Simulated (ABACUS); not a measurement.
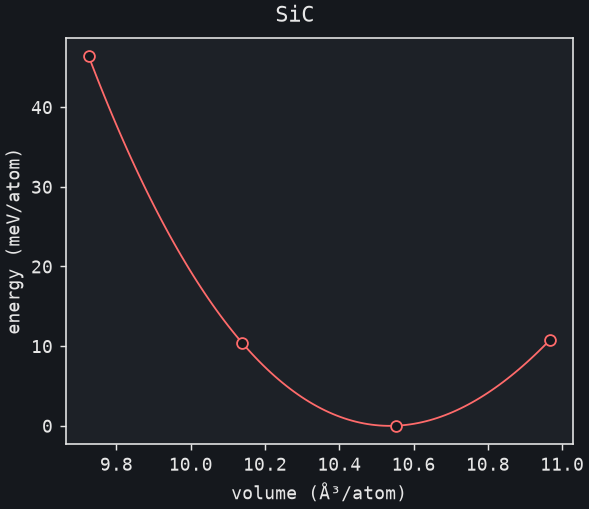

The picture above shows the energy against volume for SiC, space group F-43m (No. 216).

Cell as given: a = 3.082 Å, b = 3.082 Å, c = 3.082 Å, α = 60.00°, β = 60.00°, γ = 60.00°; 2 atoms.

How it was computed, with ABACUS 3.10.1: DFT in plane waves or numerical atomic orbitals with pseudopotentials, no spin polarisation; energies at scaled volumes of the given cell, shape and fractions fixed, counted from the fit's minimum, third-order Birch-Murnaghan fit. Level: revPBE.

- k mesh: 8×8×8
- occupations: Fermi–Dirac
- smearing width: 0.05 eV
- potentials: SPMS ONCV 1.0 PBE
- wave cutoff: 1116 eV
- density cutoff: 4463 eV
- program settings: basis pw

Question: What equilibrium volume and bulk modulus follow from the curve?

Answer: A third-order Birch–Murnaghan fit gives V0 = 10.54 Å³/atom, B0 = 209 GPa and B′ = 3.9.

The computed values:

```tsv
volume (Å³/atom)	energy (meV/atom)
9.73	46.37
10.14	10.38
10.55	0.02
10.97	10.77
```

Cost: 5 timed runs behind this (revPBE equation of state; inputs of 2 atoms) needed 3.6 to 15 s of wall time each (median 3.7 s), on 4 MPI ranks of Intel Xeon Platinum 8259CL (Skylake/Cascade Lake). Launch command: `OMP_NUM_THREADS=1 mpirun -np 4 abacus > log`. The hosts were shared with other jobs, which can slow a run.
